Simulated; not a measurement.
## Run report: W24HN32, single-point calculation (part 1 of 2)

- system: W24HN32 (defect cell, 57 atoms in the cell)
- method: DFT PBE, scalar-relativistic, plane waves, PAW, spin-polarised

The structure derives from an entry of the Crystallography Open Database.

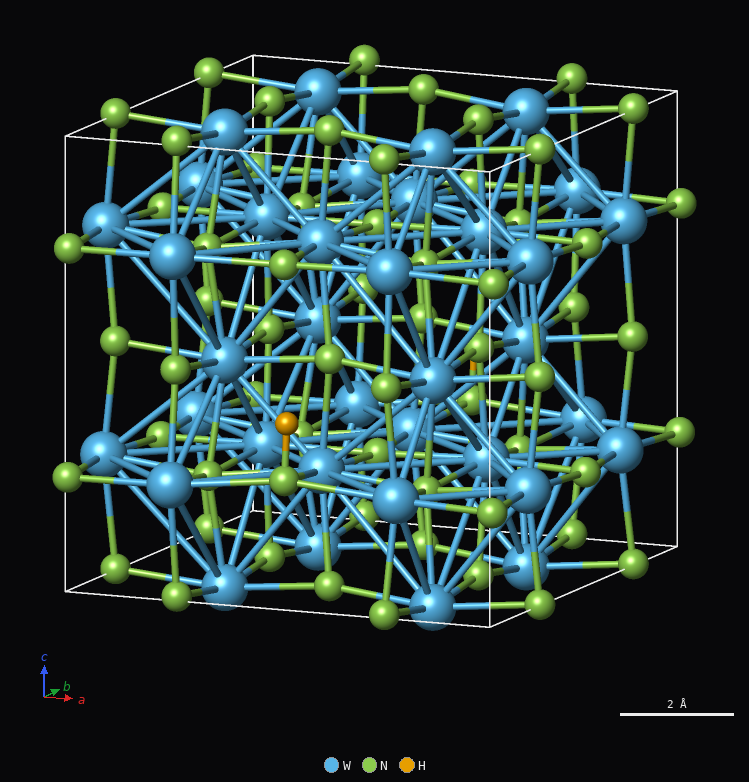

Figure 1. The structure as given in the input (ball-and-stick view of the cell of the calculation, seen slightly off an axis).

Input file
```yaml
crystal:
  lattice:
    - [8.244, 0.0, 0.0]
    - [0.0, 8.244, 0.0]
    - [0.0, 0.0, 8.244]
  atoms:
    - { symbol: W, position: [0.259727578, 0.2625987493, -0.0172420495] }
    - { symbol: W, position: [0.259538805, 0.2622001941, 0.4821493542] }
    - { symbol: W, position: [0.2585956349, 0.7625114727, -0.01753464] }
    - { symbol: W, position: [0.2585669231, 0.7613468475, 0.4811483458] }
    - { symbol: W, position: [0.7600975738, 0.2392651918, -0.0171576361] }
    - { symbol: W, position: [0.7610003189, 0.239324206, 0.4806511243] }
    - { symbol: W, position: [0.7593787393, 0.7391725517, -0.017256577] }
    - { symbol: W, position: [0.7582593889, 0.7384423225, 0.4808893413] }
    - { symbol: W, position: [-0.0147392087, 0.237825782, 0.2576287682] }
    - { symbol: W, position: [-0.0158772698, 0.251029981, 0.7584079437] }
    - { symbol: W, position: [-0.0170131734, 0.73371821, 0.2578303784] }
    - { symbol: W, position: [-0.0162815434, 0.7515900191, 0.7580972867] }
    - { symbol: W, position: [0.4825513074, 0.2744179923, 0.2554935882] }
    - { symbol: W, position: [0.4823091754, 0.2695181843, 0.7575719593] }
    - { symbol: W, position: [0.4810355849, 0.7591040004, 0.256478207] }
    - { symbol: W, position: [0.4820015032, 0.7697192107, 0.7583839595] }
    - { symbol: W, position: [0.2547499914, -0.0188058722, 0.2574894272] }
    - { symbol: W, position: [0.2600005393, -0.0158336278, 0.7592031004] }
    - { symbol: W, position: [0.2583171026, 0.4830783344, 0.2580726035] }
    - { symbol: W, position: [0.2606954999, 0.4839181697, 0.7578913966] }
    - { symbol: W, position: [0.770571599, 0.0189883487, 0.2571843049] }
    - { symbol: W, position: [0.7587693223, 0.0126212692, 0.760220239] }
    - { symbol: W, position: [0.7624523616, 0.5189909489, 0.2588915673] }
    - { symbol: W, position: [0.759098093, 0.5127612633, 0.7597545693] }
    - { symbol: "N", position: [0.2346799429, 0.2316631106, 0.2321200833] }
    - { symbol: "N", position: [0.2327157266, 0.2330074614, 0.731807277] }
    - { symbol: "N", position: [0.2294558473, 0.7309687479, 0.2309848953] }
    - { symbol: "N", position: [0.2322851413, 0.7333375987, 0.7313352756] }
    - { symbol: "N", position: [0.7329144306, 0.2678130107, 0.2314974798] }
    - { symbol: "N", position: [0.7322450014, 0.2625110443, 0.72976746] }
    - { symbol: "N", position: [0.7301422985, 0.7691094983, 0.2323839954] }
    - { symbol: "N", position: [0.7315531767, 0.7627309538, 0.7301833488] }
    - { symbol: "N", position: [0.2585473539, 0.0094672706, 0.0081122795] }
    - { symbol: "N", position: [0.2562213036, 0.0083104653, 0.5064070965] }
    - { symbol: "N", position: [0.25652375, 0.5095679831, 0.0062023033] }
    - { symbol: "N", position: [0.2552126718, 0.5082372271, 0.5066452686] }
    - { symbol: "N", position: [0.7545596648, -0.0062768136, 0.0095273804] }
    - { symbol: "N", position: [0.759192118, -0.0062453968, 0.5078958474] }
    - { symbol: "N", position: [0.7553152814, 0.4935812201, 0.007963512] }
    - { symbol: "N", position: [0.7566362549, 0.4935355568, 0.5077071644] }
    - { symbol: "N", position: [0.0090038764, 0.2477737339, 0.006765718] }
    - { symbol: "N", position: [0.0085260502, 0.2475897466, 0.5069555732] }
    - { symbol: "N", position: [0.0075455546, 0.7492635673, 0.0067861804] }
    - { symbol: "N", position: [0.006750828, 0.7469309806, 0.5065555588] }
    - { symbol: "N", position: [0.5091568651, 0.255835139, 0.0070193907] }
    - { symbol: "N", position: [0.5092229427, 0.2585912584, 0.5051016701] }
    - { symbol: "N", position: [0.5082868035, 0.7603257202, 0.0076013211] }
    - { symbol: "N", position: [0.5074026542, 0.7562574487, 0.506067562] }
    - { symbol: "N", position: [0.0104893868, -0.0106139272, 0.2536157628] }
    - { symbol: "N", position: [0.0085533857, 0.0013531593, 0.7539587352] }
    - { symbol: "N", position: [0.0092636267, 0.4898877001, 0.2545164784] }
    - { symbol: "N", position: [0.0081395219, 0.5012635368, 0.7547000018] }
    - { symbol: "N", position: [0.5108380609, 0.0128680512, 0.2808608257] }
    - { symbol: "N", position: [0.5090145157, 0.0160973731, 0.7544738745] }
    - { symbol: "N", position: [0.5093834069, 0.512687244, 0.2529694959] }
    - { symbol: "N", position: [0.5077970929, 0.515560813, 0.7545226848] }
    - { symbol: H, position: [0.514845553, 0.0161747542, 0.406052616] }
magnetization:
  spin_polarized: true
basis:
  ecutwfc: 420
  fft_grid_basis: typed
kpoints:
  mp_grid: { grid: [2, 2, 2] }
hamiltonian:
  xc: pbe
  pseudopotentials: { kind: paw }
scf:
  occupations: { method: gaussian, width: 0.05 }
  n_extra_bands: 21
output:
  forces: true
  stress: false
  eigenvalues: true
  bader: false
  write_density: false
  volumetric_format: npy
  populations: true
  band_densities:
    - { e_range: [-0.25, 0.25] }
    - { e_range: [-1.2, 0.0] }
    - { e_range: [0.0, 1.2] }
  dos:
    e_range: [-30, 8]
    de: 0.02
    method: { smearing: { sigma: 0.03, scheme: gaussian } }
    projected: { site_lists: { H: [H], "N": ["N"], W: [W] } }
checkpoint:
  read: start.run
  write: ck
  compress: false
  write_wavefunctions: false
  write_every: 100000
```

Machine: 8 threads of Arm Neoverse N1, 98 GiB of memory available, shared host.

Launch command:
```bash
dft run input.yaml --threads 8 --pin off --max-ram 16384MiB --backend cpu --events-out ev --progress --plain --runs-dir out
```

The program's output
```
Warning: checkpoint.read: spin seed differs: saved 182077971b3b…, current 923a76a06a92…; the loaded state replaces the seed-built initial guess (but the starting_ns of a DFT+U solve that opens without the state's occupation matrices), so the run may converge into the producing seed's basin, or, where the symmetry group that follows from this deck's starting moments and starting_ns does not hold the saved magnetisation, lose that magnetisation at its first build. Where atoms have moved since the state was saved, this difference can also decide whether moments are moved with them. A self-consistent run of this deck without the state starts from its starting moments and, under a DFT+U term, its starting_ns
scf.n_extra_bands = 21 over 249 filled bands (N_el = 497.0): the run solves 270 bands
Engine: dft, aarch64-unknown-linux-gnu
Pseudopotentials: kind: paw
Pseudopotential: W, paw, valence charge 14, recommended cutoff 420 eV (normal), W.paw
Pseudopotential: N, paw, valence charge 5, recommended cutoff 420 eV (normal), N.paw
Pseudopotential: H, paw, valence charge 1, recommended cutoff 420 eV (normal), H.paw
Functional definition: PBE
  parameter kappa = 0.804
  parameter beta = 0.06672455060314922
  exchange = pbe_x(kappa = kappa, mu = beta*pi^2/3)
  correlation = pbe_c(beta = beta)
Crystal: 57 atoms, lattice volume = 560.291 Å³
Basis set: ecut = 420 eV, 11019 PW (Γ), exchange–correlation on 120×120×120 points (8 copies of the dense FFT grid, shifted against one another)
Bands: 270, of which v1, the nominal top of the filled ones, is band 249 counted from 1 (248 counted from 0)
Symmetry: 1 space group operations
Space group: P1 (ITA 1), of the structure as read, at distance tolerance 8.2e-5 Å
k-points: 8
Non-local potential: W, projectors of the file, l = 0: 3, l = 1: 2, l = 2: 2, l = 3: 1
Non-local potential: N, projectors of the file, l = 0: 2, l = 1: 2, l = 2: 1
Non-local potential: H, projectors of the file, l = 0: 2, l = 1: 1
PAW form: soft (Blöchl's): semilocal exchange-correlation on the pseudo side does not see the compensation charge
PAW one-centre angular grid: W, 590 points (default); XC on 64 Gauss nodes
PAW one-centre angular grid: N, 110 points (default); XC on 64 Gauss nodes
PAW one-centre angular grid: H, 110 points (default); XC on 64 Gauss nodes
Initial density: read from a saved state, or passed on in memory by an earlier SCF of this step, an earlier step, the calling program or the single point that the run made first
Stability of the state it starts from, as read at its close in the collinear treatment: not read negative (Ritz values of 1 − χ₀K, real part plus size of imaginary part, from 1.1 to 1.2, by its mixing steps under no symmetry); its run was given moments
Initial wavefunctions: pseudopotential atomic-orbital guess
Functional: x = pbe(κ = 0.804, μ = 0.2195149727645171), c = pbe(β = 0.06672455060314922)
iter 1 solved again at ethr=8.19e-8 eV; its pass at ethr=3.10e-3 eV (dr2=4.07e-4 eV) is discarded
SCF iter   1: F=—  HF=-261544.269478 eV  |F-HF|=—  |Δ(HF+E_count)|=         —  Δρ=9.87e-7 (↑9.82e-7 ↓9.87e-7)  dr2=5.03e-8  dr2_m=8.52e-13  M=0.000 μB ∫|m|=0.000 μB  β_m=0.30  ethr=8.19e-8  ⟨swp⟩=5.1  Hψ=32868  notcnv=0
eigensolver tolerance schedule: the retry pair's looser diagonalisation over-reported the residual by 8094.60 of it (diagonalisation noise at 0.27 of the residual, at the tolerance the schedule requests for it); recorded, not acted on — ethr = c·dr2/N_el stays at c = 1.0e-1
preconditioner: auto → Kerker (q_TF=auto, 2.674 Å⁻¹)  [metal: Δε(μ)=0.029 eV  Ē_g=8.726 eV  σ=0.050 eV  W_gap=0.31  n_scr=178 (ndim 8)  ℏωp=27.4 eV  f_vac=0.015  D(μ)=8.86/eV (n_scr^D=32)]
spin=Collinear: Kerker preconditioning applied to the charge; magnetization (m = ρ↑ − ρ↓) channel mixes plain (no charge-response kernel on spin).
SCF iter   2: F=—  HF=-261544.268814 eV  |F-HF|=—  |Δ(HF+E_count)|=   6.64e-4  Δρ=6.73e-7 (↑6.71e-7 ↓6.73e-7)  dr2=3.00e-8  dr2_m=4.45e-13  M=0.000 μB ∫|m|=0.000 μB  β_m=0.42  ethr=1.01e-11  ⟨swp⟩=10.8  Hψ=21386  notcnv=0
SCF iter   3: F=-261544.268814 eV  HF=-261544.268814 eV  |F-HF|=8.73e-9  |Δ(HF+E_count)|=  2.04e-10  Δρ=4.25e-7 (↑4.25e-7 ↓4.25e-7)  dr2=1.70e-8  dr2_m=2.34e-13  M=0.000 μB ∫|m|=0.000 μB  ethr=6.04e-12  ⟨swp⟩=1.9  Hψ=8891  notcnv=0
SCF 1 converged in 3 iterations: F = -261544.268814 eV  dr2 = 1.70e-8
  greatest PAW one-centre occupation: 1.000 electrons in one spin orbital (limit 2), on the W atom at site 23 (counted from 0), in its partial waves of l = 0
NSCF: frozen V_eff on 8 k-points
SCF converged after 3 iterations
Magnetization: 0.0000 μB (248.5000 up, 248.5000 down)
Absolute magnetization: 0.0000 μB (∫|ρ↑−ρ↓|, with the PAW one-centre terms)
Spin contamination: 0.0000 ħ² per cell (⟨S²⟩ above its minimum at these occupations)
Per-site moments (μB) at R_I (Å): [(3.603843120880235e-8, 0.8437019135755532), (-2.4786135624313622e-8, 0.8409511579870943), (4.6583024478715846e-8, 0.844326904278398), (-4.8655224321546485e-8, 0.8442556926247532), (1.1535717771831467e-8, 0.8401301176380443), (-3.140194772716499e-8, 0.8402425662434548), (7.497873316833066e-9, 0.8396759674528245), (-7.403705424444284e-9, 0.8378386873229098), (-7.306104199157675e-9, 0.8493110633658578), (-4.05656532243235e-9, 0.8488778427602969), (-8.845443137151452e-9, 0.8340593788218023), (-7.710723431331668e-9, 0.8496135178745022), (5.5671181775894333e-8, 0.8154370757950267), (-4.612062944350148e-8, 0.84124621748406), (1.0984888041845799e-7, 0.8435882992512739), (-4.785748715935921e-8, 0.8429716157236854), (1.9411347253711723e-7, 0.8312162278068439), (2.1448930385461996e-8, 0.8508289474242486), (5.111157983257149e-9, 0.8473465008596933), (4.786317695670214e-9, 0.8472451940510538), (6.182458600687899e-8, 0.8221529351659254), (-4.5538199851481625e-8, 0.8496356945965197), (1.036854527010967e-8, 0.8452646574276246), (4.032173931307741e-9, 0.8466857960117118), (-4.748708286553967e-9, 0.8528690858243273), (-1.7326519603072538e-9, 0.8524099743355645), (-1.1347304381482966e-8, 0.8431638409556779), (-3.344483394074435e-9, 0.8524362139687074), (-1.917343330815253e-9, 0.8555938925525486), (-1.428216128497859e-9, 0.8555193799821159), (-4.784068563232112e-9, 0.8517579195618368), (-1.6164421483792235e-9, 0.8543699010002261), (-7.12553391267668e-8, 0.844326904278398), (4.282217887300739e-9, 0.8442556926247532), (-9.421343610813683e-9, 0.8437019135755532), (-1.1716323055310596e-8, 0.8409511579870943), (-2.9336151052631395e-8, 0.8401301176380443), (3.610860375969932e-8, 0.8402425662434548), (-3.0550072690147342e-9, 0.8396759674528245), (-1.3061000041869623e-8, 0.8378386873229098), (-7.250026599691529e-9, 0.8488778427602969), (-1.1968956087629506e-8, 0.8469546056439394), (-6.918928910309227e-9, 0.8485739392720242), (3.2410842494713454e-9, 0.8500183501618157), (-3.558700565798893e-8, 0.8521502703091448), (4.199247525499023e-8, 0.8527566512776976), (-3.2124243295185005e-8, 0.8514118367847162), (6.366782278643601e-9, 0.8506118817896534), (-7.999764731511843e-8, 0.8221529351659254), (-5.91723098427179e-11, 0.8505586178519633), (5.514286741853563e-9, 0.8340593788218023), (-6.692776277006203e-9, 0.8479790611693215), (-2.27480878980261e-8, 0.4260999337867402), (3.4094034116287616e-8, 0.8429716157236854), (-4.8782873025890664e-8, 0.8154370757950267), (5.998259190538572e-9, 0.84124621748406), (2.339128847028718e-8, 0.4260999337867402)]
Free energy (F): -261544.268814 eV
Harris-Foulkes:  -261544.268814 eV  (|F-HF|=8.73e-9)
Internal energy: -261544.257736 eV  (E = F + TS)
E sigma→0 (E₀):  -261544.263275 eV
Entropy (-TS):   -0.011078 eV (-0.194 meV/atom)
Fermi energy:    20.011923 eV
--- Per-component energies (eV) ---
  E_band       = -1650.702696
  E_kinetic    = 15213.946053
  E_local      = -22756.358012  (includes V_loc(G=0)·N_el)
  E_nonlocal   = 1464.007331
  E_hartree    = 8154.802962
  E_xc         = -8392.119414
  E_vxc        = -8259.238020  (∫ρ·V_xc dr)
  E_paw        = -209582.723819  (= ΣΔE_a)
  E_vpaw       = -3622.667693  (= ΣTr[D̂ρ^β])
  E_aug_tail   = 0.000901  (compensation charges beyond the density's cutoff)
  E_ewald      = -45645.813737
  E_smearing   = -0.011078  (= −TS)
  E_closure    = 0.000000  (closes the sum)
  Σ components = -261544.268814   (vs F -261544.268814, Δ=0.00e0)
--- Forces (eV/Å), atoms counted from 1 ---
  atom   1  W      0.00463400     0.00326052    -0.00945252
  atom   2  W      0.00072083     0.00608119    -0.00483300
  atom   3  W     -0.00418237    -0.00209498    -0.01337120
  atom   4  W     -0.00688009    -0.00267570    -0.00480352
  atom   5  W      0.00808339    -0.01087680     0.00500295
  atom   6  W     -0.00763261     0.00049134    -0.00698406
  atom   7  W      0.00084316    -0.00614498     0.00274181
  atom   8  W      0.00729657    -0.00805850     0.00185158
  atom   9  W      0.00462591    -0.00008885    -0.00031647
  atom  10  W      0.00678010     0.00256926    -0.00570772
  atom  11  W     -0.00080335     0.00744454    -0.00540605
  atom  12  W      0.00426470     0.00681104     0.00307764
  atom  13  W      0.02534201     0.00185685    -0.00650094
  atom  14  W     -0.00823341     0.00352906     0.00696511
  atom  15  W     -0.00143306    -0.00965874     0.00731662
  atom  16  W     -0.01301154     0.00416917     0.00227093
  atom  17  W     -0.00561306    -0.00245049    -0.00015808
  atom  18  W      0.00317281     0.00290065    -0.00132241
  atom  19  W     -0.00700392     0.00356210    -0.00615247
  atom  20  W     -0.00067740     0.00877533    -0.00181214
  atom  21  W     -0.01497944     0.00300955     0.01968245
  atom  22  W      0.00156497    -0.01713254    -0.01782726
  atom  23  W      0.00304401    -0.01275076    -0.00574948
  atom  24  W      0.00758575    -0.00290520     0.01506779
  atom  25  N     -0.00562033    -0.00530822     0.00883531
  atom  26  N      0.00542534    -0.00988267     0.00185873
  atom  27  N      0.00098530    -0.01226009     0.00881849
  atom  28  N      0.00989166    -0.00863945     0.00167882
  atom  29  N     -0.01026505    -0.00504465     0.00548690
  atom  30  N     -0.00711681     0.01608608     0.00654821
  atom  31  N     -0.00150636    -0.00472043    -0.00140612
  atom  32  N      0.00629826     0.00469246    -0.00508148
  atom  33  N     -0.00157055    -0.00111889     0.00113836
  atom  34  N     -0.00190744    -0.00289134     0.00331799
  atom  35  N      0.00031306    -0.00071702     0.00252596
  atom  36  N     -0.00066129    -0.00034266     0.00904688
  atom  37  N     -0.00048986     0.00632632    -0.00130586
  atom  38  N     -0.00141394     0.00468743    -0.01056023
  atom  39  N     -0.00106756     0.00925260    -0.00263569
  atom  40  N     -0.00118379     0.00361091    -0.00495510
  atom  41  N     -0.00293439     0.00009878     0.00537814
  atom  42  N      0.00266613    -0.00119185    -0.00239413
  atom  43  N      0.00378184     0.00199022     0.00543438
  atom  44  N     -0.00373327     0.00265419     0.00155512
  atom  45  N     -0.00639497     0.00320619    -0.00150577
  atom  46  N     -0.00221347     0.00165564     0.00097087
  atom  47  N     -0.00073374    -0.00004137    -0.00075675
  atom  48  N     -0.00085412     0.00518791    -0.00137526
  atom  49  N      0.00055508     0.00067709     0.00417398
  atom  50  N      0.00338331    -0.00058179     0.00066376
  atom  51  N      0.00111511    -0.00156539     0.00356314
```

Run time: the run behind this (57 atoms in its input, 3 SCF iterations) took 11 min on 8 threads of Arm Neoverse N1. The machine was shared with other jobs. The program was a development build.
